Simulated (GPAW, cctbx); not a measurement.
# Bonding in MgB2 as X-rays see it

Question: what cutoff and k-mesh do the bonding changes in the structure factors of MgB2 need?

**The experiment.** Convergent-beam electron diffraction, converted to X-ray structure factors at zero temperature (L. Wu, Y. Zhu, T. Vogt and co-workers, arXiv:cond-mat/0210107 (2002)). Static X-ray structure factors in e per cell: 001 2.17 ± 0.03, 100 5.61 ± 0.08, 101 10.88 ± 0.15, 002 11.8 ± 0.15.

The cell is fixed at the measured lattice constants. All numbers below are calculated, apart from the measured values cited.

Structure: P6/mmm (no. 191), a = 3.0860 Å, b = 3.0860 Å, c = 3.5210 Å, α = 90.00°, β = 90.00°, γ = 120.00°.

| atom | mult. | x | y | z |
| --- | --- | --- | --- | --- |
| Mg1 | 1 | 0 | 0 | 0 |
| B1 | 2 | 1/3 | 2/3 | 1/2 |

### 1. The all-electron density

X-rays see the whole electron density, so the PAW density is rebuilt with its core regions. Subtracting spherical free atoms from the same code cancels the cores and leaves the deformation density Δρ, the part due to bonding.

Settings: PBE, 900 eV, 18×18×14 k-points (along the axes of the calculation cell), Fermi–Dirac width 0.05 eV; primitive cell of 3 atoms.

```console
$ OMP_NUM_THREADS=1 mpirun -n 4 gpaw python run.py > gpaw.log
```

```text
|iter:   1|       0s |  -16.878892 | +0.25 |       |
|iter:   2|       4s |  -16.608060 | -1.89 | -0.95 |
|iter:   3|       7s |  -15.434663 | -0.80 | -0.99 |
...
|iter:   6|      17s |  -15.433247c| -4.89 | -3.09 |
|iter:   7|      20s |  -15.433248c| -5.97 | -3.70 |
|iter:   8|      23s |  -15.433248c| -7.77c| -4.69c|
```

```text
grid (48, 48, 50)  electrons 22.000  moved by bonding 0.561 e
deformation density beyond 0.5 A of the nuclei: max 0.225, min -0.080 e/A^3
atom        x       y       z   Voronoi charge  moment
Mg1    0.0000  0.0000  0.0000      0.421       0.00
B 2    0.3333  0.6667  0.5000     -0.211       0.00
B 3    0.6667  0.3333  0.5000     -0.211       0.00
mean inner potential of superposed free atoms 17.725 V
total magnetic moment 0.000 muB
```

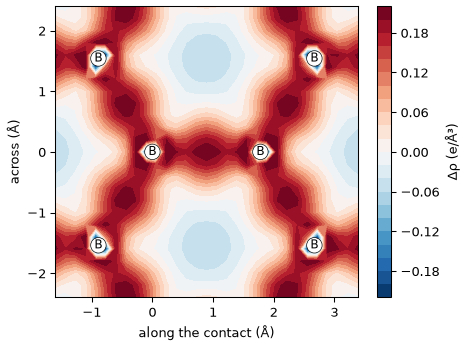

Deformation density in a plane through the shortest contact of the B atom at the origin; red gains electrons, blue loses them.

B gains most (-0.21 e) and Mg loses most (+0.42 e), as electronegativity suggests. Such charges fall far short of formal ones, since overlapping free atoms already put density on their neighbours. Along the shortest contact from the B atom at the map's origin, B–B at 1.78 Å, Δρ is +0.23 e/Å³ at the midpoint: a bond charge, the mark of covalency. At the midpoints of other shortest contacts it is -0.01 (Mg–B, 2.50 Å) and -0.03 (Mg–Mg, 3.09 Å) e/Å³. Point values carry grid noise of about 0.01 e/Å³. The run needed 8 iterations, 33 s on 4 cores of Arm Neoverse V1 (shared host), peak memory 0.91 GiB.

### 2. Structure factors

The Fourier components of Δρ, added to those of the free atoms, give the static X-ray structure factors; the Mott–Bethe relation turns them into the Fourier components V of the potential that fast electrons feel.

```text
static structure factors of the conventional cell: F in electrons, V (Mott-Bethe) in volts
   h  k  l      d  |F| table  |F| free   |F| DFT   change   |V| free  |V| DFT  change %
   0  0  1  3.5210     2.784     2.811     2.197   -0.614     1.587    0.385    -75.8
   1  0  0  2.6726     6.079     6.069     5.798   -0.271     1.050    1.355     29.1
   1  0  1  2.1288    10.649    10.636    10.756    0.120     4.552    4.466     -1.9
   0  0  2  1.7605    11.759    11.746    11.891    0.146     5.016    4.945     -1.4
   1  1  0  1.5430    10.905    10.887    10.759   -0.128     4.176    4.224      1.1
   1  0  2  1.4702     5.113     5.082     5.045   -0.036     0.655    0.667      1.9
   1  1  1  1.4133     3.195     3.162     3.262    0.101     0.366    0.398      8.7
   2  0  0  1.3363     4.780     4.751     4.943    0.192     0.634    0.580     -8.6
   2  0  1  1.2493     7.873     7.846     7.753   -0.093     2.255    2.278      1.0
   0  0  3  1.1737     2.613     2.593     2.472   -0.121     0.129    0.103    -20.4
   1  1  2  1.1604     9.074     9.045     9.088    0.043     2.753    2.744     -0.3
   1  0  3  1.0746     6.995     6.971     7.026    0.055     1.828    1.818     -0.6
```

The largest X-ray change is -0.61 e on 001, 21.8 % of |F|. For electrons V goes as (Z − F)/g², so a change of F counts against Z − F, which is small at low angle and wherever the atoms' terms cancel: |V| of 001 moves by -75.8 % (1.59 to 0.39 V) against -21.8 % in |F|. These compare absolute values; so weak a component may also change sign. The last three rows change by 0.12 e or less, against 0.61 e at the top: the effect is concentrated at low angle. The tabulated Hartree–Fock atoms differ from the free DFT atoms by up to 0.03 e, so the choice of reference atom matters too.

Against the measurement (e per cell):

| hkl | measured | s.u. | free atoms | PBE | error |
| --- | --- | --- | --- | --- | --- |
| 001 | 2.17 | 0.03 | 2.811 | 2.197 | +0.027 |
| 100 | 5.61 | 0.08 | 6.069 | 5.798 | +0.188 |
| 101 | 10.88 | 0.15 | 10.636 | 10.756 | -0.124 |
| 002 | 11.8 | 0.15 | 11.746 | 11.891 | +0.091 |

R = Σ|ΔF|/ΣF goes from 4.59 % for free atoms to 1.41 % with bonding; the worst miss is 100, +0.188 e, 2.3 s.u.

### 3. Convergence

Cheaper settings are set against the first, tightest run to find what the result needs. Some rows differ from it in more than one setting, so each label gives them all, and single effects show between rows that share the rest.

| run | ΔF 001 (e) | ΔF 100 (e) | ΔF 200 (e) | q(B) (e) | moved (e) | R vs measured (%) | time |
| --- | --- | --- | --- | --- | --- | --- | --- |
| 900 eV 18×18×14 | -0.614 | -0.271 | +0.192 | -0.211 | 0.561 | 1.41 | 33 s |
| 200 eV 15×15×11 | -0.567 | -0.245 | +0.224 | -0.198 | 0.555 | 1.57 | 6.5 s |
| 300 eV 15×15×11 | -0.603 | -0.266 | +0.201 | -0.209 | 0.558 | 1.43 | 7.8 s |
| 400 eV 15×15×11 | -0.611 | -0.271 | +0.192 | -0.210 | 0.560 | 1.41 | 9.3 s |
| 550 eV 15×15×11 | -0.612 | -0.271 | +0.191 | -0.211 | 0.559 | 1.40 | 12 s |
| 700 eV 2×2×2 | -0.478 | -0.310 | +0.177 | -0.191 | 0.525 | 1.48 | 4.8 s |
| 700 eV 4×4×3 | -0.617 | -0.268 | +0.178 | -0.214 | 0.556 | 1.14 | 4.9 s |
| 700 eV 6×6×5 | -0.611 | -0.270 | +0.198 | -0.207 | 0.565 | 1.54 | 5.8 s |
| 700 eV 10×10×8 | -0.619 | -0.271 | +0.195 | -0.210 | 0.566 | 1.42 | 8.4 s |
| 700 eV 15×15×11 width 0.2 | -0.612 | -0.272 | +0.192 | -0.210 | 0.560 | 1.41 | 14 s |
| 700 eV 15×15×11 width 0.5 | -0.600 | -0.275 | +0.190 | -0.208 | 0.552 | 1.42 | 15 s |

Within 0.01 e of the base on all three: 700 eV 6×6×5, 700 eV 10×10×8, 400 eV 15×15×11, 550 eV 15×15×11 and 700 eV 15×15×11 width 0.2. The largest error, 0.136 e, comes with 700 eV 2×2×2. Times are from shared hosts.

### 4. Answer

Bonding moves 0.56 e in the primitive cell of MgB2 and changes the structure factors of the conventional cell in the table above by at most 0.61 e (001, 21.8 %). That takes R against the measured values from 4.59 to 1.41 %, though 002 gets worse. The shortest bond, B–B, has Δρ = +0.23 e/Å³ at its midpoint, a covalent bond charge. Within 0.01 e of the base on all three: 700 eV 6×6×5, 700 eV 10×10×8, 400 eV 15×15×11, 550 eV 15×15×11 and 700 eV 15×15×11 width 0.2. The largest error, 0.136 e, comes with 700 eV 2×2×2. Limits: static density, frozen cores, no spin–orbit coupling.

[Outputs are excerpts: Python notices, other lines and further rows are left out; steps that failed or that the build refused (PBEsol, TPSS) are not shown.]

[Logs are printed without paths, hosts, clocks, repeated set-up lines and the standing remarks that a program may print on its own settings, such as how far it seeks lower states.]
